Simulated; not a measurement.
**CH₈GaNO₃: a spread of methods and bases**

Aim: run CH₈GaNO₃ under a spread of inputs, and see what each costs and gives.

Computed with an electronic-structure code, Gaussian basis. Level: the settings change from run to run.

### Step 1. The relaxed structure

The geometry comes from an earlier relaxation with PBE0-D4 in a triple-zeta def2 set; it is a stationary point, not always the lowest conformer.

SMILES `C[NH2+][Ga-]([OH])([OH])[OH]`, 14 atoms, charge 0, spin multiplicity 1.

Atoms are counted from 1 here; the program's logs count them from 0.

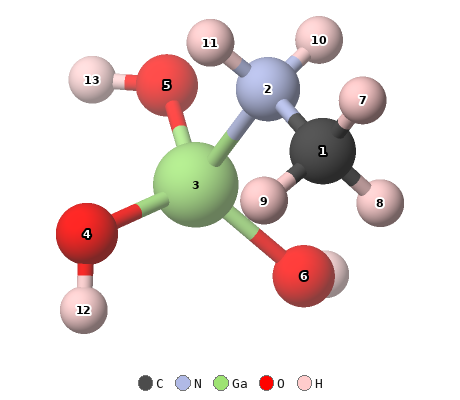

The structure; carbon dark grey, nitrogen light blue, gallium green, oxygen red, hydrogen pink; atoms are numbered from 1 in the order of the file.

### Step 2. BLYP/pcseg-2

Set apart from the defaults: D4 dispersion.

Contents of in.yaml:

```yaml
crystal:
  periodic: [false, false, false]
  atoms:
    - {symbol: C, position_ang: [0.097696, -1.673389, 0.849016]}
    - {symbol: N, position_ang: [0.903682, -0.561316, 0.325392]}
    - {symbol: Ga, position_ang: [-0.260439, 0.947663, -0.492783]}
    - {symbol: O, position_ang: [-0.930603, 1.626736, 1.047564]}
    - {symbol: O, position_ang: [1.027450, 1.886278, -1.352240]}
    - {symbol: O, position_ang: [-1.380715, -0.045466, -1.513934]}
    - {symbol: H, position_ang: [0.716389, -2.478279, 1.251138]}
    - {symbol: H, position_ang: [-0.530737, -2.051878, 0.043918]}
    - {symbol: H, position_ang: [-0.549821, -1.285874, 1.634848]}
    - {symbol: H, position_ang: [1.547195, -0.878476, -0.392274]}
    - {symbol: H, position_ang: [1.464073, -0.143217, 1.060962]}
    - {symbol: H, position_ang: [-1.888440, 1.654627, 1.053612]}
    - {symbol: H, position_ang: [1.093974, 2.791030, -1.043313]}
    - {symbol: H, position_ang: [-1.322506, 0.182259, -2.443108]}
basis:
  gaussian: {orbitals: pcseg-2}
hamiltonian: {xc: {name: BLYP}, dispersion: d4}
output: {forces: true}
```

Run with:

```bash
> dft run in.yaml --threads 4 --pin off --events-out ev --progress --plain --max-ram 11315MiB
```

The log of the run:

```text
Functional definition: BLYP
  name "BLYP"
  cite "Becke, Phys. Rev. A 38, 3098 (1988) doi:10.1103/PhysRevA.38.3098"
  cite "Lee, Yang & Parr, Phys. Rev. B 37, 785 (1988) doi:10.1103/PhysRevB.37.785"
  parameter beta = 0.0042
  parameter a = 0.04918
  parameter b = 0.132
  parameter c = 0.2533
  parameter d = 0.349
  exchange = b88_x(beta = beta)
  correlation = lyp_c(a = a, b = b, c = c, d = d)
1568 factors; their error is unknown
mean field evaluation 1: about -61151.8546 eV, gradient 1.4e2 eV
mean field evaluation 2: about -60953.4065 eV, gradient 3.0e2 eV
mean field evaluation 4: about -61182.9119 eV, gradient 3.4e1 eV
mean field evaluation 8: about -61185.0686 eV, gradient 5.0e-1 eV
mean field evaluation 16: about -61185.0064 eV, gradient 8.9e-3 eV
mean field -61185.00641594 eV, -2248.5075130990 hartree, gradient 2.1e-5 eV, S^2 0.000000; 0 other end points of the search recorded, 0 dependent functions left out
the calculation of the forces begins
reference -61185.00685434 eV, -2248.5075292097 hartree; 38, 38 occupied and 267, 267 virtual orbitals, 1568 factors
Total energy: -61185.65322977 eV, -2248.5312830688 hartree
Atom 0 at     0.097696    -1.673389     0.849016 Å, force    -0.289329    -0.410205     0.190752 eV/Å
Atom 1 at     0.903682    -0.561316     0.325392 Å, force     0.180726     0.201607    -0.094103 eV/Å
Atom 2 at    -0.260439     0.947663    -0.492783 Å, force    -0.020164     0.058584    -0.027357 eV/Å
Atom 3 at    -0.930603     1.626736     1.047564 Å, force     0.248281     0.213706     0.551257 eV/Å
Atom 4 at     1.027450     1.886278    -1.352240 Å, force     0.443569    -0.126591    -0.460685 eV/Å
Atom 5 at    -1.380715    -0.045466    -1.513934 Å, force    -0.418984    -0.478226     0.100869 eV/Å
Atom 6 at     0.716389    -2.478279     1.251138 Å, force     0.068554    -0.126452     0.061862 eV/Å
Atom 7 at    -0.530737    -2.051878     0.043918 Å, force    -0.075285    -0.070393    -0.085759 eV/Å
Atom 8 at    -0.549821    -1.285874     1.634848 Å, force    -0.085605     0.028666     0.107533 eV/Å
Atom 9 at     1.547195    -0.878476    -0.392274 Å, force     0.217952    -0.079996    -0.216007 eV/Å
Atom 10 at     1.464073    -0.143217     1.060962 Å, force     0.196356     0.136582     0.210028 eV/Å
Atom 11 at    -1.888440     1.654627     1.053612 Å, force    -0.525821     0.040915     0.040793 eV/Å
Atom 12 at     1.093974     2.791030    -1.043313 Å, force     0.065516     0.509437     0.137061 eV/Å
Atom 13 at    -1.322506     0.182259    -2.443108 Å, force    -0.005769     0.102366    -0.516245 eV/Å
Dipole moment:     0.377397    -0.553863     0.297531 e Å
```

Run time: 4.1 s. Hardware: 4 threads of Arm Neoverse V2, shared host.

Largest force 0.652 eV/Å, dipole 3.52 D.

### Step 3. revPBE0/pcseg-2

Changes to in.yaml since step 2:

```diff
@@ -19,3 +19,2 @@
   gaussian: {orbitals: pcseg-2}
-hamiltonian: {xc: {name: BLYP}, dispersion: d4}
-output: {forces: true}
+hamiltonian: {xc: {name: revPBE0}}
```

Same command.

The log of the run:

```text
Functional definition: revPBE0
  name "revPBE0"
  cite "Zhang & Yang, Phys. Rev. Lett. 80, 890 (1998) doi:10.1103/PhysRevLett.80.890"
  cite "Adamo & Barone, J. Chem. Phys. 110, 6158 (1999) doi:10.1063/1.478522"
  cite "Perdew, Burke & Ernzerhof, Phys. Rev. Lett. 77, 3865 (1996) doi:10.1103/PhysRevLett.77.3865"
  parameter a = 0.25
  parameter kappa = 1.245
  parameter beta = 0.06672455060314922
  exchange = (1 - a)*pbe_x(kappa = kappa, mu = beta*pi^2/3) + a*exact_x
  correlation = pbe_c(beta = beta)
1594 factors; their error is unknown
mean field evaluation 1: about -61157.0191 eV, gradient 1.1e2 eV
mean field evaluation 2: about -61125.9898 eV, gradient 1.7e2 eV
mean field evaluation 4: about -61176.1234 eV, gradient 7.7e0 eV
mean field evaluation 8: about -61176.5470 eV, gradient 5.0e-1 eV
mean field evaluation 16: about -61176.5472 eV, gradient 9.2e-5 eV
mean field -61176.54723908 eV, -2248.1966440832 hartree, gradient 1.7e-5 eV, S^2 0.000000; 0 other end points of the search recorded, 0 dependent functions left out
reference -61176.54729782 eV, -2248.1966462419 hartree; 38, 38 occupied and 267, 267 virtual orbitals, 1594 factors
Total energy: -61176.54729782 eV, -2248.1966462419 hartree
```

Wall time 4.1 s (4 threads of Arm Neoverse V2, shared host); peak memory 0.75 GiB.

### Step 4. BHLYP/STO-3G

Options: multiplicity 3, restricted open-shell orbitals, finite nuclei.

Changes to in.yaml since step 3:

```diff
@@ -18,3 +18,5 @@
 basis:
-  gaussian: {orbitals: pcseg-2}
-hamiltonian: {xc: {name: revPBE0}}
+  gaussian: {orbitals: STO-3G, nuclear_model: gaussian}
+magnetization: {spin_polarized: false, initial_magnetization: 2}
+hamiltonian: {xc: {name: BHLYP}}
+output: {forces: true}
```

Same command.

The log of the run:

```text
Functional definition: BHLYP
  name "BHLYP"
  cite "Becke, J. Chem. Phys. 98, 1372 (1993) doi:10.1063/1.464304"
  cite "Becke, Phys. Rev. A 38, 3098 (1988) doi:10.1103/PhysRevA.38.3098"
  cite "Lee, Yang & Parr, Phys. Rev. B 37, 785 (1988) doi:10.1103/PhysRevB.37.785"
  parameter a = 0.5
  exchange = (1 - a)*b88_x + a*exact_x
  correlation = lyp_c
660 factors; integrals over basis functions are off by at most 4.7e-5 eV
mean field evaluation 1: about -60359.5415 eV, gradient 1.6e2 eV
mean field evaluation 2: about -60359.7269 eV, gradient 1.6e2 eV
mean field evaluation 4: about -60425.2549 eV, gradient 4.6e1 eV
mean field evaluation 8: about -60428.1601 eV, gradient 3.0e1 eV
mean field evaluation 16: about -60436.4840 eV, gradient 3.3e0 eV
mean field evaluation 32: about -60436.5319 eV, gradient 3.7e-4 eV
mean field evaluation 64: about -60436.3471 eV, gradient 1.8e0 eV
mean field evaluation 96: about -60417.2121 eV, gradient 1.7e1 eV
mean field evaluation 128: about -60436.5245 eV, gradient 5.2e-2 eV
mean field -60436.53190808 eV, -2221.0015822692 hartree, gradient 8.2e-8 eV, S^2 2.000000; 7 other end points of the search recorded, 0 dependent functions left out
the calculation of the forces begins
reference -60436.53206621 eV, -2221.0015880804 hartree; 39, 37 occupied and 12, 14 virtual orbitals, 660 factors
Total energy: -60436.53206621 eV, -2221.0015880804 hartree
Atom 0 at     0.097696    -1.673389     0.849016 Å, force    -0.542860    -1.054603     0.554325 eV/Å
Atom 1 at     0.903682    -0.561316     0.325392 Å, force    -0.597896     0.320845    -0.153623 eV/Å
Atom 2 at    -0.260439     0.947663    -0.492783 Å, force    -1.929770     2.862241    -1.136524 eV/Å
Atom 3 at    -0.930603     1.626736     1.047564 Å, force     3.258222    -0.633799     0.910609 eV/Å
Atom 4 at     1.027450     1.886278    -1.352240 Å, force     0.770145    -3.302124    -1.331496 eV/Å
Atom 5 at    -1.380715    -0.045466    -1.513934 Å, force    -0.133899    -1.600610     2.869441 eV/Å
Atom 6 at     0.716389    -2.478279     1.251138 Å, force     0.117790    -0.125373     0.037621 eV/Å
Atom 7 at    -0.530737    -2.051878     0.043918 Å, force    -0.111272    -0.060776    -0.214867 eV/Å
Atom 8 at    -0.549821    -1.285874     1.634848 Å, force    -0.092430     0.090399     0.152686 eV/Å
Atom 9 at     1.547195    -0.878476    -0.392274 Å, force     1.006427    -0.599286    -0.993646 eV/Å
Atom 10 at     1.464073    -0.143217     1.060962 Å, force     0.889477     0.476686     1.152585 eV/Å
Atom 11 at    -1.888440     1.654627     1.053612 Å, force    -2.870441     0.100823    -0.288737 eV/Å
Atom 12 at     1.093974     2.791030    -1.043313 Å, force    -0.121657     2.704485     1.154778 eV/Å
Atom 13 at    -1.322506     0.182259    -2.443108 Å, force     0.358163     0.821091    -2.713154 eV/Å
Dipole moment:     0.531929    -0.756623     0.420098 e Å
```

It took 17 s on 4 threads of Arm Neoverse V2, shared host.

Largest force 3.643 eV/Å, dipole 4.88 D.

### Step 5. SVWN5/def2-TZVP

Set apart from the defaults: charge -1, multiplicity 2, a point charge of 2.00 e beside it, the search for lower states set to light.

Changes to in.yaml since step 4:

```diff
@@ -18,5 +18,7 @@
 basis:
-  gaussian: {orbitals: STO-3G, nuclear_model: gaussian}
-magnetization: {spin_polarized: false, initial_magnetization: 2}
-hamiltonian: {xc: {name: BHLYP}}
+  gaussian: {orbitals: def2-TZVP, point_charges: [{charge: 2.00, position_ang: [5.227, -0.307, 0.180]}]}
+total_charge: -1
+magnetization: {spin_polarized: true, initial_magnetization: 1}
+hamiltonian: {xc: {name: SVWN5}}
+scf: {lower_state_search: light}
 output: {forces: true}
```

Same command.

The log of the run:

```text
Functional definition: SVWN5
  name "SVWN5"
  cite "Dirac, Proc. Camb. Phil. Soc. 26, 376 (1930) doi:10.1017/S0305004100016108"
  cite "Slater, Phys. Rev. 81, 385 (1951) doi:10.1103/PhysRev.81.385"
  cite "Vosko, Wilk & Nusair, Can. J. Phys. 58, 1200 (1980) doi:10.1139/p80-159"
  exchange = slater_x
  correlation = vwn5_c
1508 factors; their error is unknown
mean field evaluation 1: about -61023.5402 eV, gradient 7.3e1 eV
mean field evaluation 2: about -60959.0295 eV, gradient 1.5e2 eV
mean field evaluation 4: about -61040.5154 eV, gradient 1.1e1 eV
mean field evaluation 8: about -61040.9306 eV, gradient 2.5e-1 eV
mean field evaluation 16: about -61040.8912 eV, gradient 1.4e-3 eV
mean field -61040.89117955 eV, -2243.2113758464 hartree, gradient 2.9e-5 eV, S^2 0.750501; 0 other end points of the search recorded, 0 dependent functions left out
the calculation of the forces begins
reference -61040.89122285 eV, -2243.2113774378 hartree; 39, 38 occupied and 212, 213 virtual orbitals, 1508 factors
Total energy: -61040.89122285 eV, -2243.2113774378 hartree
Atom 0 at     0.097696    -1.673389     0.849016 Å, force     0.099292     0.545842    -0.251202 eV/Å
Atom 1 at     0.903682    -0.561316     0.325392 Å, force    -2.319512     0.054056    -0.161482 eV/Å
Atom 2 at    -0.260439     0.947663    -0.492783 Å, force     0.152047    -0.770152     0.415552 eV/Å
Atom 3 at    -0.930603     1.626736     1.047564 Å, force     0.793426     0.014757    -0.178697 eV/Å
Atom 4 at     1.027450     1.886278    -1.352240 Å, force     0.398630    -0.520484    -0.310621 eV/Å
Atom 5 at    -1.380715    -0.045466    -1.513934 Å, force     0.073017     0.007145     0.767349 eV/Å
Atom 6 at     0.716389    -2.478279     1.251138 Å, force     0.362712    -0.212637     0.104166 eV/Å
Atom 7 at    -0.530737    -2.051878     0.043918 Å, force    -0.201241    -0.111963    -0.267886 eV/Å
Atom 8 at    -0.549821    -1.285874     1.634848 Å, force    -0.203229     0.114554     0.242006 eV/Å
Atom 9 at     1.547195    -0.878476    -0.392274 Å, force     2.072710    -0.191081    -0.182481 eV/Å
Atom 10 at     1.464073    -0.143217     1.060962 Å, force     1.700582     0.173800     0.390751 eV/Å
Atom 11 at    -1.888440     1.654627     1.053612 Å, force    -0.705535     0.017100    -0.050437 eV/Å
Atom 12 at     1.093974     2.791030    -1.043313 Å, force    -0.158633     0.705193     0.249339 eV/Å
Atom 13 at    -1.322506     0.182259    -2.443108 Å, force     0.046120     0.170847    -0.645082 eV/Å
Dipole moment:    -1.853257     0.472369    -0.180391 e Å
```

Wall time 3.1 s (4 threads of Arm Neoverse V2, shared host).

Largest force 2.326 eV/Å, ⟨S²⟩ 0.751.

### Step 6. B2PLYP/aug-cc-pVDZ

This run has charge +1, multiplicity 2, a grid of angular degree 23.

Changes to in.yaml since step 5:

```diff
@@ -18,7 +18,6 @@
 basis:
-  gaussian: {orbitals: def2-TZVP, point_charges: [{charge: 2.00, position_ang: [5.227, -0.307, 0.180]}]}
-total_charge: -1
+  gaussian: {orbitals: aug-cc-pVDZ, final_grid: {core_spheres: 8, valence_spheres: 7, degree: 23}}
+total_charge: 1
 magnetization: {spin_polarized: true, initial_magnetization: 1}
-hamiltonian: {xc: {name: SVWN5}}
-scf: {lower_state_search: light}
+hamiltonian: {xc: {name: B2PLYP}}
 output: {forces: true}
```

The command is unchanged.

The log of the run:

```text
Functional definition: B2PLYP
  name "B2PLYP"
  cite "Grimme, J. Chem. Phys. 124, 034108 (2006) doi:10.1063/1.2148954"
  cite "Becke, Phys. Rev. A 38, 3098 (1988) doi:10.1103/PhysRevA.38.3098"
  cite "Lee, Yang & Parr, Phys. Rev. B 37, 785 (1988) doi:10.1103/PhysRevB.37.785"
  parameter a = 0.53
  parameter c = 0.27
  exchange = (1 - a)*b88_x + a*exact_x
  correlation = (1 - c)*lyp_c + c*(mp2_os + mp2_ss)
2201 factors; integrals over basis functions are off by at most 8.0e-4 eV
mean field evaluation 1: about -61121.0117 eV, gradient 7.5e1 eV
mean field evaluation 2: about -61121.0104 eV, gradient 7.5e1 eV
mean field evaluation 4: about -61141.1308 eV, gradient 1.2e1 eV
mean field evaluation 8: about -61142.0961 eV, gradient 1.7e0 eV
mean field evaluation 16: about -61142.2893 eV, gradient 3.4e0 eV
mean field evaluation 32: about -61142.3467 eV, gradient 2.3e0 eV
mean field evaluation 64: about -61142.1575 eV, gradient 1.2e0 eV
mean field -61142.38448148 eV, -2246.9411858976 hartree, gradient 2.1e-6 eV, S^2 0.759696; 8 other end points of the search recorded, 0 dependent functions left out
14 core orbitals not correlated: weight in the atoms' cores, before any rotation towards them, 1.000 or more for the frozen orbitals, at most 0.000 for the correlated occupied ones
reference -61142.38470778 eV, -2246.9411942142 hartree; 24, 23 occupied and 185, 186 virtual orbitals, 2201 factors
second order -33.93666896 eV of doubles, -0.00000000 eV of singles
the calculation of the forces begins
Total energy: -61151.54760840 eV, -2247.2779246011 hartree
Atom 0 at     0.097696    -1.673389     0.849016 Å, force    -0.742767    -0.169844     0.104549 eV/Å
Atom 1 at     0.903682    -0.561316     0.325392 Å, force     0.399043     0.664050    -0.544367 eV/Å
Atom 2 at    -0.260439     0.947663    -0.492783 Å, force    -1.718066    -1.437516     2.531559 eV/Å
Atom 3 at    -0.930603     1.626736     1.047564 Å, force     0.723557     0.032102    -0.468936 eV/Å
Atom 4 at     1.027450     1.886278    -1.352240 Å, force     1.131811    -0.196939    -0.999762 eV/Å
Atom 5 at    -1.380715    -0.045466    -1.513934 Å, force     0.224248     0.149394    -0.155542 eV/Å
Atom 6 at     0.716389    -2.478279     1.251138 Å, force     0.247027    -0.029154    -0.015193 eV/Å
Atom 7 at    -0.530737    -2.051878     0.043918 Å, force    -0.059378    -0.170006    -0.146950 eV/Å
Atom 8 at    -0.549821    -1.285874     1.634848 Å, force    -0.065106     0.051587     0.177189 eV/Å
Atom 9 at     1.547195    -0.878476    -0.392274 Å, force     0.290196    -0.267291    -0.104433 eV/Å
Atom 10 at     1.464073    -0.143217     1.060962 Å, force     0.185758     0.078534     0.277460 eV/Å
Atom 11 at    -1.888440     1.654627     1.053612 Å, force    -0.432937     0.141487     0.074225 eV/Å
Atom 12 at     1.093974     2.791030    -1.043313 Å, force     0.131760     1.295006     0.070846 eV/Å
Atom 13 at    -1.322506     0.182259    -2.443108 Å, force    -0.315144    -0.141409    -0.800645 eV/Å
Dipole moment:     0.779103    -0.116874    -0.254277 e Å
```

It took 87 s on 4 threads of Arm Neoverse V2, shared host; peak memory 1.4 GiB.

Largest force 3.380 eV/Å, ⟨S²⟩ 0.760.

### Step 7. r2SCAN/def2-TZVPD

This run has charge +1, multiplicity 2, rVV10 dispersion.

Changes to in.yaml since step 6:

```diff
@@ -18,6 +18,5 @@
 basis:
-  gaussian: {orbitals: aug-cc-pVDZ, final_grid: {core_spheres: 8, valence_spheres: 7, degree: 23}}
+  gaussian: {orbitals: def2-TZVPD}
 total_charge: 1
 magnetization: {spin_polarized: true, initial_magnetization: 1}
-hamiltonian: {xc: {name: B2PLYP}}
-output: {forces: true}
+hamiltonian: {xc: {name: r2SCAN}, dispersion: rvv10}
```

Launched as before.

The log of the run:

```text
Functional definition: r2SCAN+rVV10
  name "r2SCAN+rVV10"
  cite "Furness, Kaplan, Ning, Perdew & Sun, J. Phys. Chem. Lett. 11, 8208 (2020) doi:10.1021/acs.jpclett.0c02405"
  cite "Furness, Kaplan, Ning, Perdew & Sun, J. Phys. Chem. Lett. 11, 9248 (2020) doi:10.1021/acs.jpclett.0c03077"
  cite "Vydrov & Van Voorhis, J. Chem. Phys. 133, 244103 (2010) doi:10.1063/1.3521275"
  cite "Sabatini, Gorni & de Gironcoli, Phys. Rev. B 87, 041108(R) (2013) doi:10.1103/PhysRevB.87.041108"
  cite "Ning et al., Phys. Rev. B 106, 075422 (2022) doi:10.1103/PhysRevB.106.075422"
  parent "r2scan"
  parameter k0 = 0.174
  parameter k1 = 0.065
  parameter a1 = 4.9479
  exchange = r2scan_x(k0 = k0, k1 = k1, a1 = a1)
  correlation = r2scan_c + rvv10(11.95, 0.0093)
1689 factors; their error is unknown
mean field evaluation 1: about -61136.3622 eV, gradient 9.6e1 eV
mean field evaluation 2: about -61030.2977 eV, gradient 1.7e2 eV
mean field evaluation 4: about -61159.5421 eV, gradient 4.2e1 eV
mean field evaluation 8: about -61162.6999 eV, gradient 2.7e1 eV
mean field evaluation 16: about -61166.6777 eV, gradient 1.4e0 eV
mean field evaluation 32: about -61165.1001 eV, gradient 1.1e1 eV
mean field evaluation 64: about -61166.5442 eV, gradient 1.7e-1 eV
mean field -61166.63661097 eV, -2247.8324352179 hartree, gradient 2.6e-5 eV, S^2 0.755225; 8 other end points of the search recorded, 0 dependent functions left out
reference -61166.63663744 eV, -2247.8324361904 hartree; 38, 37 occupied and 282, 283 virtual orbitals, 1689 factors
Total energy: -61166.63663744 eV, -2247.8324361904 hartree
```

It took 2 min on 4 threads of Arm Neoverse V2, shared host; peak memory 1.7 GiB.

⟨S²⟩ 0.755.

[end of part 1 of 2]
